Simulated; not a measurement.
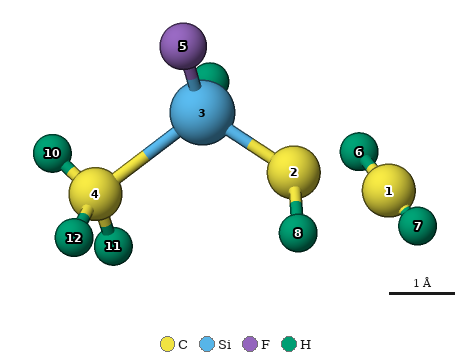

The structure as given in the input (ball-and-stick view, seen at a tilt; atoms are numbered from 1 in the order of the input). Sticks are drawn by distance; a stretched bond gets none, so the picture shows separate pieces. Bond lengths as drawn: C–H 0.77 to 1.32 Å, C–Si 1.72 to 2.08 Å and F–Si 1.31 Å.

## Single-point calculation of C₃H₇FSi

- system: C₃H₇FSi
- method: RKS r2SCAN/def2-mTZVP

Some settings of this run were made unusual or wrong on purpose. The geometry was changed on purpose from one at this level: PBE0-D4/def2-TZVP. Figures and captions count atoms from 1; the log counts them from 0 in places.

**What the program printed**
```
Functional definition: r2SCAN
  name "r2SCAN"
  cite "Furness, Kaplan, Ning, Perdew & Sun, J. Phys. Chem. Lett. 11, 8208 (2020) doi:10.1021/acs.jpclett.0c02405"
  cite "Furness, Kaplan, Ning, Perdew & Sun, J. Phys. Chem. Lett. 11, 9248 (2020) doi:10.1021/acs.jpclett.0c03077"
  parent r2scan
  parameter k0 = 0.174
  parameter k1 = 0.065
  parameter a1 = 4.9479
  exchange = r2scan_x(k0 = k0, k1 = k1, a1 = a1)
  correlation = r2scan_c
2510 factors; integrals over basis functions are off by at most 1.5e-8 eV
mean field evaluation 1: about -13793.3649 eV, gradient 8.0e1 eV
mean field evaluation 2: about -13780.1214 eV, gradient 9.8e1 eV
mean field evaluation 4: about -13806.9258 eV, gradient 9.3e0 eV
mean field evaluation 8: about -13760.1638 eV, gradient 2.4e2 eV
mean field evaluation 16: about -13831.0840 eV, gradient 1.4e1 eV
mean field evaluation 32: about -13834.1213 eV, gradient 9.3e-1 eV
mean field -13834.16941249 eV, -508.3963487724 hartree, gradient 2.5e-8 eV, S^2 0.000000; 2 other end points of the search recorded, 0 dependent functions left out
the calculation of the forces begins
reference -13834.16941374 eV, -508.3963488180 hartree; 24, 24 occupied and 95, 95 virtual orbitals, 2510 factors
Total energy: -13834.16941374 eV, -508.3963488180 hartree
Atom 0 at    -2.609774    -0.217748     0.061862 Å, force    42.957641    -5.872421    12.092313 eV/Å
Atom 1 at    -1.060187     0.473875    -0.440973 Å, force    29.899571     5.696902    43.175357 eV/Å
Atom 2 at     0.359987     0.794661     0.481475 Å, force   -14.435928   -32.484181   -61.222093 eV/Å
Atom 3 at     1.913272    -0.455142    -0.123166 Å, force   -13.891055    -3.640755    14.807081 eV/Å
Atom 4 at     0.771456     2.034473     0.575700 Å, force   -11.891694    13.171392     4.819026 eV/Å
Atom 5 at    -2.200278    -0.433404     1.196452 Å, force   -10.874141    19.196529   -17.008555 eV/Å
Atom 6 at    -3.056394    -0.387083    -0.541652 Å, force   -12.279179   -13.427273    -5.788786 eV/Å
Atom 7 at    -1.103769     0.382531    -1.761433 Å, force    -7.839476    19.104192     0.903079 eV/Å
Atom 8 at     0.136511     0.082761     2.054692 Å, force    -1.593724    -3.152190     6.512761 eV/Å
Atom 9 at     2.585314    -0.224583     0.514350 Å, force     4.286840     1.557755    -4.146703 eV/Å
Atom 10 at     1.550072    -1.395388    -0.238413 Å, force     1.161437     0.055693     0.374813 eV/Å
Atom 11 at     2.271147    -0.453517    -1.182761 Å, force    -5.500291    -0.205642     5.481708 eV/Å
Dipole moment:     2.679500    -0.069637     0.204060 e Å
```

The run was set up as follows.

**Input file**
```yaml
crystal:
  periodic: [false, false, false]
  atoms:
    - {symbol: C, position_ang: [-2.609774, -0.217748, 0.061862]}
    - {symbol: C, position_ang: [-1.060187, 0.473875, -0.440973]}
    - {symbol: Si, position_ang: [0.359987, 0.794661, 0.481475]}
    - {symbol: C, position_ang: [1.913272, -0.455142, -0.123166]}
    - {symbol: F, position_ang: [0.771456, 2.034473, 0.575700]}
    - {symbol: H, position_ang: [-2.200278, -0.433404, 1.196452]}
    - {symbol: H, position_ang: [-3.056394, -0.387083, -0.541652]}
    - {symbol: H, position_ang: [-1.103769, 0.382531, -1.761433]}
    - {symbol: H, position_ang: [0.136511, 0.082761, 2.054692]}
    - {symbol: H, position_ang: [2.585314, -0.224583, 0.514350]}
    - {symbol: H, position_ang: [1.550072, -1.395388, -0.238413]}
    - {symbol: H, position_ang: [2.271147, -0.453517, -1.182761]}
basis:
  gaussian: {orbitals: def2-mTZVP, final_grid: {core_spheres: 1, valence_spheres: 1, degree: 1}}
hamiltonian: {xc: {name: r2SCAN}}
accuracy: high
output: {forces: true}
```

Command:
```bash
dft run in.yaml --threads 4 --pin off --events-out ev --progress --plain --max-ram 10444MiB
```

**Outcome**

```tsv
quantity	value
outcome	converged
total energy	−13834.1694 eV
SCF solution under orbital rotations	stable
largest force (length of the vector)	70.794 eV/Å
dipole moment	12.91 D
hardware	4 threads of Intel Xeon @ 2.50GHz, 15 GiB of memory available, shared host
wall time	6 s (CPU time 19 s)
peak memory	0.53 GiB
```

**Diagnosis**

A setting was made wrong on purpose: grid. The run converged all the same; its numbers are those of the faulty input and shouldn't be used.
